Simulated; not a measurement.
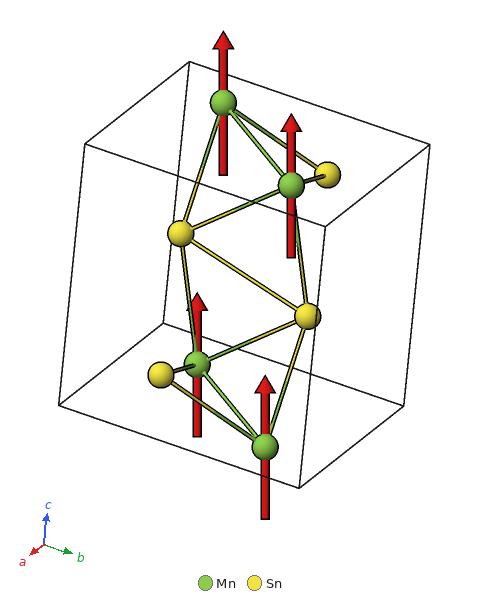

We look at a ball-and-stick model of the crystal slightly off an axis. The wireframe shows the simulation cell. Arrows are the site magnetic moments above 0.25 μB; longer means larger, and red and blue are up and down (without spin-orbit coupling the axis itself is arbitrary).

This is the state reached for MnSn2. The calculation used DFT PBEsol, scalar-relativistic, plane waves, PAW, with plane-wave cutoff 420 eV, k-point mesh 8×8×8, Gaussian smearing of 0.15 eV, collinear spins.

### What do the arrows say about the order?

Ferromagnetic (within this cell). Site moments: 2 Mn +2.2 μB. The net spin moment of the whole cell is 4.1 μB, including what lies between the atoms and on sites without an arrow.

Provenance: a structure as deposited in the Crystallography Open Database. Earlier steps of the study, as a rule a relaxation of our own, may have changed the cell and positions, so they can lie some per cent off the listed ones. It was run through an electronic-structure code as a DFT input.

The PBEsol single point behind this (6 atoms in its input) took 18 s (wall time) on 2 threads of Intel Xeon 6975P-C (Granite Rapids), with a peak memory of 0.82 GiB. The host was shared with other jobs. The program was a development build.
